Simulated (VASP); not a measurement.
## Dielectric calculation, with input and output: AlN

AlN (P6₃mc, 4 atoms in the cell), computed with Kohn-Sham DFT of a periodic cell, PBE, VASP PAW PBE potentials, recommended, no spin polarisation (VASP 6.6.1).

The structure derives from an entry of the Crystallography Open Database. It belongs to a series of runs on one base structure; here: grid = ENCUT=400 k=4x4x2 EDIFF=1e-08 PREC=Accurate LREAL=False SIGMA=0.01.

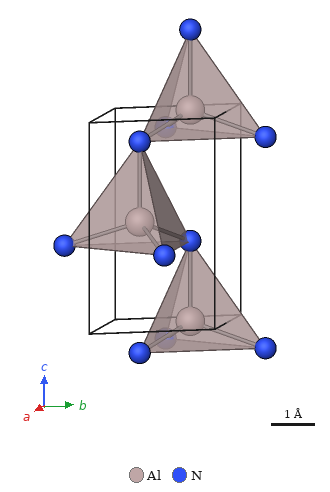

Figure 1. The structure (polyhedral view of the cell of the calculation, seen slightly off an axis; polyhedra are completed across the faces of the cell).

## INCAR
```
  PREC = Accurate
  ENCUT = 400
  EDIFF = 1E-8
  ISMEAR = 0
  SIGMA = 0.01
  LREAL = False
  LASPH = True
  NELM = 100
  ALGO = Normal
  ISIF = 2
  LWAVE = False
  LCHARG = False
  GGA = PE
  LEPSILON = True
```

## KPOINTS
```
Automatic mesh
0
Gamma
  4 4 2
```

## POSCAR
```
AlN
1.0
    3.1130000000      0.0000000000      0.0000000000
   -1.5565000000      2.6959370820      0.0000000000
    0.0000000000      0.0000000000      4.9810000000
Al N
2 2
Direct
    0.6666666667      0.3333333333      0.5000000000
    0.3333333333      0.6666666667      0.0000000000
    0.6666666667      0.3333333333      0.8800000000
    0.3333333333      0.6666666667      0.3800000000
```

Command:
```bash
cat potpaw_PBE.64/Al/POTCAR potpaw_PBE.64/N/POTCAR > POTCAR
mpirun -np 1 vasp_std > vasp.out
```

## OSZICAR
```
N       E                     dE             d eps       ncg     rms          rms(c)
DAV:   1     0.371029335174E+02    0.37103E+02   -0.64604E+03   192   0.952E+02
DAV:   2    -0.312991135389E+02   -0.68402E+02   -0.64376E+02   264   0.192E+02
DAV:   3    -0.344355782111E+02   -0.31365E+01   -0.31271E+01   256   0.455E+01
DAV:   4    -0.344581294001E+02   -0.22551E-01   -0.22549E-01   208   0.450E+00
DAV:   5    -0.344584481531E+02   -0.31875E-03   -0.31875E-03   252   0.544E-01    0.121E+01
DAV:   6    -0.297439934989E+02    0.47145E+01   -0.17003E+01   220   0.303E+01    0.436E+00
DAV:   7    -0.297463171835E+02   -0.23237E-02   -0.52652E-01   200   0.579E+00    0.298E+00
DAV:   8    -0.297404962266E+02    0.58210E-02   -0.63417E-02   204   0.261E+00    0.486E-01
DAV:   9    -0.297367807480E+02    0.37155E-02   -0.15085E-02   228   0.899E-01    0.243E-01
DAV:  10    -0.297373159444E+02   -0.53520E-03   -0.20715E-03   208   0.343E-01    0.121E-01
[... 84 further cycles ...]
RMM:   2    -0.444366719324E+00   -0.93341E-02   -0.57343E-03   323   0.400E-01    0.984E-01
RMM:   3    -0.440358717600E+00    0.40080E-02   -0.69109E-03   300   0.609E-01    0.602E-01
RMM:   4    -0.467812454869E+00   -0.27454E-01   -0.10580E-02   305   0.780E-01    0.848E-02
RMM:   5    -0.471636836940E+00   -0.38244E-02   -0.18929E-04   311   0.117E-01    0.226E-02
RMM:   6    -0.472468991418E+00   -0.83215E-03   -0.23537E-05   328   0.379E-02    0.698E-03
RMM:   7    -0.472673805728E+00   -0.20481E-03   -0.10694E-06   334   0.884E-03    0.294E-03
RMM:   8    -0.472795183981E+00   -0.12138E-03   -0.29212E-07   322   0.491E-03    0.298E-04
RMM:   9    -0.472794068548E+00    0.11154E-05    0.36191E-08   345   0.570E-04    0.102E-04
RMM:  10    -0.472794061489E+00    0.70591E-08    0.19285E-07   293   0.262E-04    0.211E-05
RMM:  11    -0.472793942186E+00    0.11930E-06   -0.22886E-12   148   0.494E-05    0.850E-06
```

## Parts of OUTCAR
```
PREC = Accurate
   ENCUT = 400
   EDIFF = 1E-8
   ISMEAR = 0
   LREAL = False
   LASPH = True
   NELM = 100
   ISIF = 2
   GGA = PE
   LEPSILON = True

 Found      8 irreducible k-points:

 Following reciprocal coordinates:
            Coordinates               Weight
  0.000000  0.000000  0.000000      1.000000
  0.250000  0.000000  0.000000      6.000000
  0.500000  0.000000  0.000000      3.000000
  0.250000  0.250000  0.000000      6.000000
  0.000000  0.000000  0.500000      1.000000
  0.250000  0.000000  0.500000      6.000000
   k-points           NKPTS =      8   k-points in BZ     NKDIM =      8   number of bands    NBANDS=     12
   number of dos      NEDOS =    301   number of ions     NIONS =      4
   total plane-waves  NPLWV =  12800
   dimension x,y,z NGX =    20 NGY =   20 NGZ =   32
   dimension x,y,z NGXF=    40 NGYF=   40 NGZF=   64
   ions per type =               2   2
   NGX,Y,Z   is equivalent  to a cutoff of  10.68, 10.68, 10.68 a.u.
   NGXF,Y,Z  is equivalent  to a cutoff of  21.36, 21.36, 21.36 a.u.
 SYSTEM =  unknown system
   PREC   = accura    normal or accurate (medium, high low for compatibility)
   ISTART =      0    job   : 0-new  1-cont  2-samecut
   ICHARG =      2    charge: 1-file 2-atom 10-const
   ISPIN  =      1    spin polarized calculation?
   LNONCOLLINEAR =      F non collinear calculations
   LSORBIT =      F    spin-orbit coupling
   LASPH  =      T    aspherical Exc in radial PAW
   ENCUT  =  400.0 eV  29.40 Ry    5.42 a.u.   5.08  5.08  8.12*2*pi/ulx,y,z
   NELM   =    100;   NELMIN=  2; NELMDL= -5     # of ELM steps
   EDIFF  = 0.1E-07   stopping-criterion for ELM
   LREAL  =      F    real-space projection
   EDIFFG = 0.1E-06   stopping-criterion for IOM
   NSW    =      0    number of steps for IOM
   IBRION =     -1    ionic relax: 0-MD 1-quasi-New 2-CG
   NFREE  =      0    steps in history (QN), initial steepest desc. (CG)
   ISIF   =      2    stress and relaxation
   ISYM   =      2    0-nonsym 1-usesym 2-fastsym
   POTIM  = 0.5000    time-step for ionic-motion
   TEBEG  =    0.0;   TEEND  =   0.0 temperature during run
   PSTRESS=    0.0 pullay stress
   NELECT =      16.0000    total number of electrons
   NUPDOWN=      -1.0000    fix difference up-down
   EMIN   =  10.00;   EMAX   =-10.00  energy-range for DOS
   EFERMI =   0.00;   METHOD = LEGACY
   ISMEAR =     0;   SIGMA  =   0.01  broadening in eV -4-tet -1-fermi 0-gaus
   EFERMI_NEDOS =   21; number of points for ismear=-14 and -15
   IALGO  =     38    algorithm
   IMIX   =      4    mixing-type and parameters
     AMIX     =   0.40;   BMIX     =  1.00
     AMIX_MAG =   1.60;   BMIX_MAG =  1.00
  volume/ion in A,a.u.               =      10.45        70.52
  Fermi-wavevector in a.u.,A,eV,Ry     =   1.188629  2.246183 19.222843  1.412839
  Thomas-Fermi vector in A             =   2.324754
   LORBIT       =      0    0 simple, 1 ext, 2 COOP (PROOUT), +10 PAW based schemes
   GGA     = PE    functional components
   LHFCALC =     F    Hartree Fock is set to
   AEXX    =    0.0000 exact exchange contribution
   IVDW    =     0    specifies the selected vdW correction
   LEPSILON=     T    determine dielectric tensor
   LRPA    =     F    only Hartree local field effects (RPA)
 non-spin polarized calculation
 Gauss-broadening in eV      SIGMA  =   0.01
  energy-cutoff  :      400.00
  volume of cell :       41.80
 maximum number of plane-waves:       774
   NGX = 11   NGY = 11   NGZ = 17

--------------------------------------- Ionic step        1  -------------------------------------------

 number of electron      15.9999999 magnetization

 E-fermi :   6.2647     XC(G=0): -10.9043     alpha+bet :-15.9006

 val. band max:        6.1407975932   @ k =   0.0000   0.0000   0.0000
 cond. band min:      10.3497547364   @ k =   0.0000   0.0000   0.0000
 fundamental gap:      4.2089571432
 Fermi energy:         6.2646975611

 k-point     1 :       0.0000    0.0000    0.0000
  band No.  band energies     occupation
      1      -9.0339      2.00000
      2      -6.8858      2.00000
      3       0.1526      2.00000
      4       5.3025      2.00000
      5       5.3025      2.00000
      6       5.9583      2.00000
      7       5.9583      2.00000
      8       6.1408      2.00000
      9      10.3498      0.00000
     10      12.7911      0.00000
     11      16.7650      0.00000
     12      17.2919      0.00000

 k-point     2 :       0.2500    0.0000    0.0000
  band No.  band energies     occupation
      1      -8.2868      2.00000
      2      -6.5190      2.00000
      3       1.0651      2.00000
      4       2.7054      2.00000
      5       3.7006      2.00000
      6       4.5974      2.00000
      7       5.7003      2.00000
      8       5.7557      2.00000
      9      12.3444      0.00000
     10      13.7497      0.00000
     11      14.2303      0.00000
     12      16.1865      0.00000

 k-point     3 :       0.5000    0.0000    0.0000
  band No.  band energies     occupation
      1      -7.0725      2.00000
      2      -6.3770      2.00000
      3       0.7097      2.00000
      4       1.9996      2.00000
      5       2.8006      2.00000
      6       4.0751      2.00000
      7       4.3665      2.00000
      8       5.4802      2.00000
      9      11.9531      0.00000
     10      11.9546      0.00000
     11      14.3363      0.00000
     12      16.4559      0.00000

 k-point     4 :       0.2500    0.2500    0.0000
  band No.  band energies     occupation
      1      -7.1677      2.00000
      2      -6.2966      2.00000
      3       1.5514      2.00000
      4       2.0763      2.00000
      5       2.6115      2.00000
      6       3.3041      2.00000
      7       4.3693      2.00000
      8       4.7048      2.00000
      9      11.8674      0.00000
     10      13.9978      0.00000
     11      15.0824      0.00000
     12      15.9519      0.00000

 k-point     5 :       0.0000    0.0000    0.5000
  band No.  band energies     occupation
      1      -8.1455      2.00000
      2      -8.1455      2.00000
      3       2.8175      2.00000
      4       2.8175      2.00000
      5       5.6244      2.00000
      6       5.6244      2.00000
      7       5.6244      2.00000
      8       5.6244      2.00000
      9      12.6042      0.00000
     10      12.6042      0.00000
     11      16.4811      0.00000
     12      16.4811      0.00000

 k-point     6 :       0.2500    0.0000    0.5000
  band No.  band energies     occupation
      1      -7.5176      2.00000
      2      -7.5176      2.00000
      3       2.1289      2.00000
      4       2.1289      2.00000
      5       4.5569      2.00000
      6       4.5569      2.00000
      7       5.1279      2.00000
      8       5.1279      2.00000
      9      12.6742      0.00000
     10      12.6742      0.00000
     11      15.6507      0.00000
     12      15.6507      0.00000

 [... further k-points ...]

  FORCE on cell =-STRESS in cart. coord.  units (eV):
  Direction    XX          YY          ZZ          XY          YZ          ZX
  --------------------------------------------------------------------------------------
  -------------------------------------------------------------------------------------
  Total       -0.1506256     -0.1506256      0.1939404      0.0000000      0.0000000     -0.0000000
  in kB       -5.7730310     -5.7730310      7.4331591      0.0000000      0.0000000     -0.0000000
  external PRESSURE =      -1.3709676 kB  Pullay stress =       0.0000000 kB

 VOLUME and BASIS-vectors are now :
 -----------------------------------------------------------------------------
  energy-cutoff  :      400.00
  volume of cell :       41.80
      direct lattice vectors                 reciprocal lattice vectors
     3.113000000  0.000000000  0.000000000     0.321233537  0.185464269  0.000000000
    -1.556500000  2.695937082  0.000000000     0.000000000  0.370928538  0.000000000
     0.000000000  0.000000000  4.981000000     0.000000000  0.000000000  0.200762899

 POSITION                                       TOTAL-FORCE (eV/Angst)
 -----------------------------------------------------------------------------------
      1.55650      0.89865      2.49050        -0.000000     -0.000000     -0.145454
     -0.00000      1.79729      0.00000         0.000000      0.000000     -0.145454
      1.55650      0.89865      4.38328         0.000000     -0.000000      0.145454
     -0.00000      1.79729      1.89278        -0.000000      0.000000      0.145454
 -----------------------------------------------------------------------------------
    total drift:                               -0.000000     -0.000000      0.000307

  FREE ENERGIE OF THE ION-ELECTRON SYSTEM (eV)
  ---------------------------------------------------
  free  energy   TOTEN  =       -29.7372549912 eV

  energy  without entropy=      -29.7372549912  energy(sigma->0) =      -29.73725499

 HEAD OF MICROSCOPIC STATIC DIELECTRIC TENSOR (INDEPENDENT PARTICLE, excluding Hartree and local field effects)
 ------------------------------------------------------
           5.012081     0.000000    -0.000000
           0.000000     5.012081     0.000000
          -0.000000     0.000000     4.848287
 ------------------------------------------------------

 Free energy of the ion-electron system (eV)
  ---------------------------------------------------
  ---------------------------------------------------
  free energy    TOTEN  =        -0.49221573 eV

  energy without entropy =       -0.49221573

------------------------ aborting loop because EDIFF is reached ----------------------------------------

--------------------------------------- Ionic step        2  -------------------------------------------

------------------------ aborting loop because EDIFF is reached ----------------------------------------

--------------------------------------- Ionic step        3  -------------------------------------------

 Free energy of the ion-electron system (eV)
  ---------------------------------------------------
  ---------------------------------------------------
  free energy    TOTEN  =        -0.47279394 eV

  energy without entropy =       -0.47279394

------------------------ aborting loop because EDIFF is reached ----------------------------------------

 PIEZOELECTRIC TENSOR FIELD DIRECTION 3  (e Angst)
 -----------------------------------------------------------------------------
     0.66253  0.00000 -0.00000           (  0.00403  0.00000  0.00000)
     0.00000  0.66253 -0.00000           (  0.00000  0.00403 -0.00000)
     0.00000  0.00000 -0.99827           (  0.00000 -0.00000 -0.00209)

 PIEZOELECTRIC TENSOR FIELD DIRECTION 3  (C/m^2)
 -----------------------------------------------------------------------------
     0.25393  0.00000 -0.00000
     0.00000  0.25393 -0.00000
     0.00000  0.00000 -0.38261

 MACROSCOPIC STATIC DIELECTRIC TENSOR (including local field effects in DFT)
 ------------------------------------------------------
           4.874155    -0.000000     0.000000
           0.000000     4.874155     0.000000
           0.000000     0.000000     4.729874
 ------------------------------------------------------

 PIEZOELECTRIC TENSOR (including local field effects)  for field in x, y, z        (e  Angst)
          XX          YY          ZZ          XY          YZ          ZX
  --------------------------------------------------------------------------------
  x    -0.00000     0.00000     0.00000    -0.00000     0.00000     0.88523
  y     0.00000     0.00000     0.00000    -0.00000     0.88523     0.00000
  z     0.66253     0.66253    -0.99827     0.00000     0.00000    -0.00000

 PIEZOELECTRIC TENSOR (including local field effects)  for field in x, y, z        (C/m^2)
          XX          YY          ZZ          XY          YZ          ZX
  --------------------------------------------------------------------------------
  x    -0.00000     0.00000     0.00000    -0.00000     0.00000     0.33928
  y     0.00000     0.00000     0.00000    -0.00000     0.33928     0.00000
  z     0.25393     0.25393    -0.38261     0.00000     0.00000    -0.00000

 BORN EFFECTIVE CHARGES (including local field effects) (in |e|, cummulative output)
 ---------------------------------------------------------------------------------
 ion    1
    1     2.57379     0.00000     0.00000
    2     0.00000     2.57379    -0.00000
    3     0.00000    -0.00000     2.65638
 ion    2
    1     2.57379     0.00000     0.00000
    2     0.00000     2.57379     0.00000
    3     0.00000     0.00000     2.65638
 ion    3
    1    -2.57379     0.00000     0.00000
    2     0.00000    -2.57379    -0.00000
    3     0.00000     0.00000    -2.65638
 ion    4
    1    -2.57379     0.00000     0.00000
    2     0.00000    -2.57379     0.00000
    3     0.00000    -0.00000    -2.65638
```

## CONTCAR
```
AlN
   1.00000000000000
     3.1130000000000000    0.0000000000000000    0.0000000000000000
    -1.5565000000000000    2.6959370819999999    0.0000000000000000
     0.0000000000000000    0.0000000000000000    4.9809999999999999
  Al              N
     2     2
Direct
     0.6666666667000030    0.3333333332999970    0.5000000000000000
     0.3333333332999970    0.6666666667000030    0.0000000000000000
     0.6666666667000030    0.3333333332999970    0.8800000000000026
     0.3333333332999970    0.6666666667000030    0.3800000000000026

  0.00000000E+00  0.00000000E+00  0.00000000E+00
  0.00000000E+00  0.00000000E+00  0.00000000E+00
  0.00000000E+00  0.00000000E+00  0.00000000E+00
  0.00000000E+00  0.00000000E+00  0.00000000E+00
```

## Results in brief

- outcome: converged
- space group (tolerance 0.01 Å): P6₃mc (186)
- electrons treated: 16
- Fermi energy of the self-consistent step: 6.265 eV
- gap on the k-point mesh: 4.21 eV
- ε∞ (xx, yy, zz): 4.87, 4.87, 4.73
- hardware: 1 thread of Intel Xeon (Sapphire Rapids), 360 GiB of memory available, shared host
- wall time: 43 s
- peak memory: 0.14 GiB

## Remarks

Settings chosen away from the usual ones: grid = ENCUT=400 k=4x4x2 EDIFF=1e-08 PREC=Accurate LREAL=False SIGMA=0.01. The settings depart from the standard set-up of this series, which can bear on the numbers.
